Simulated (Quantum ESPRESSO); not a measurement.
# MoS₂: electron bands

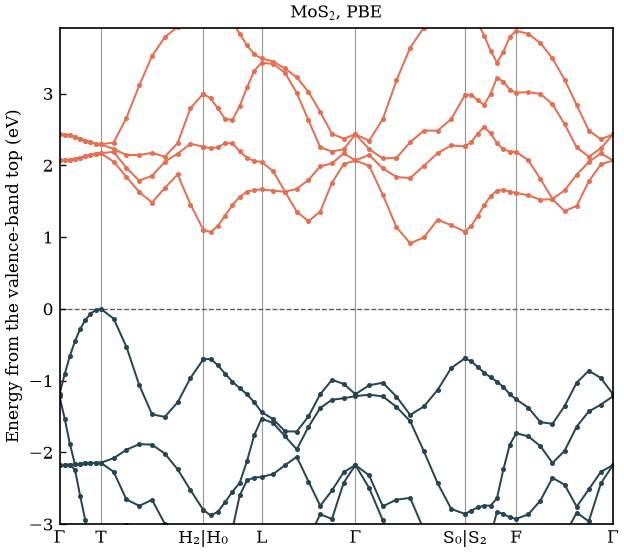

MoS₂ (space group R3m, No. 160), with a = 3.160 Å and c = 18.450 Å. The bands below were computed with PBE in Quantum ESPRESSO (a plane-wave cutoff of 980 eV). Dots are the computed points. Zero is the top of the valence band.

On the lines shown, the highest filled state is at T, the lowest empty one between S₀ and Γ (about 50 % of the way from S₀). That makes an indirect gap of 0.91 eV. Vertical transitions start at 1.76 eV, at S₀. Gaps from PBE tend to fall short of measured ones, often by a third or more. Spin–orbit coupling isn't included.

```
point  highest filled (eV)  lowest empty (eV)  difference (eV)
    Γ                −1.19               2.07             3.26
    T                 0.00               2.17             2.17
   H₂                −0.70               1.10             1.81
   H₀                −0.70               1.10             1.81
    L                −1.44               1.66             3.10
   S₀                −0.69               1.08             1.76
   S₂                −0.69               1.08             1.76
    F                −1.26               1.62             2.88
```

Wall times in the study that this comes from, which may hold more runs than are used here (Quantum ESPRESSO's pw.x, PBE, MoS2, 3 atoms, cutoff 72 Ry), all on 4 MPI ranks of Arm Neoverse V1, shared host:

| run | k-mesh | wall time |
| --- | --- | --- |
| SCF | 8×8×8 | 90 s |
| bands at fixed density | – | 25 s |

Each time is that of one step. Some steps read the files of earlier runs, which need not all be listed here.

[This study's Quantum ESPRESSO runs used version 7.5.]
